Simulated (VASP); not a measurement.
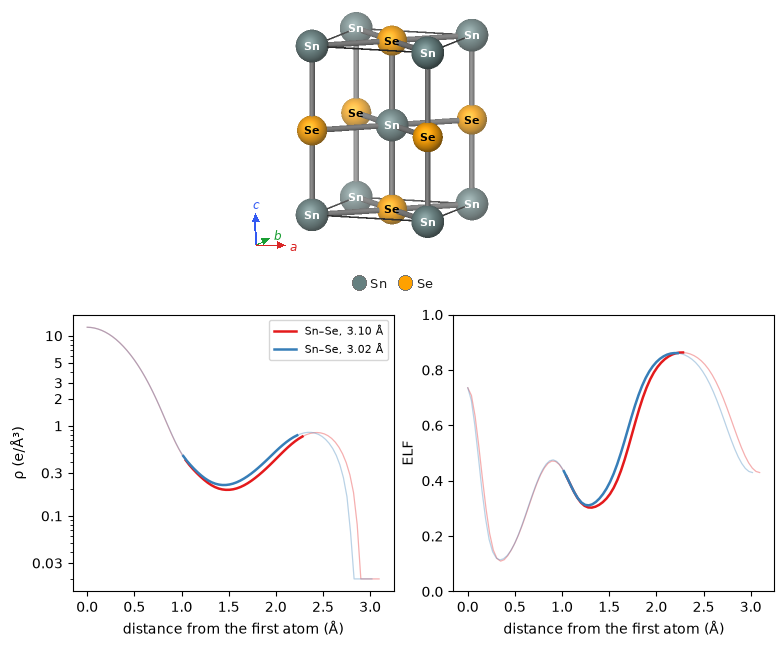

*SnSe. Valence electron density and ELF along straight lines between neighbouring atoms. Thin, pale parts lie inside the atomic spheres. The structure is drawn too.*

Space group I4/mmm.

Theory: VASP 6.6.1, Kohn-Sham DFT of a periodic cell, PBE, VASP PAW PBE potentials, recommended.

Core electrons are frozen (PAW), and the valence fields are smoothed inside the atomic spheres.

**Compare the contacts.**

Sn–Se (3.10 Å): ρ is about 0.2 e/Å³ halfway; the ELF is about 0.35 at the midpoint.
Sn–Se (3.02 Å): ρ is about 0.22 e/Å³ halfway; the ELF is about 0.40 at the midpoint.

Run time: the PBE single point behind this (2 atoms in its input) needed 4.2 min of wall time on one MPI rank of AMD EPYC 9R45 (Zen 5). Command: `mpirun -np 1 vasp_std > vasp.out`. The host was shared with other jobs, which can slow a run.
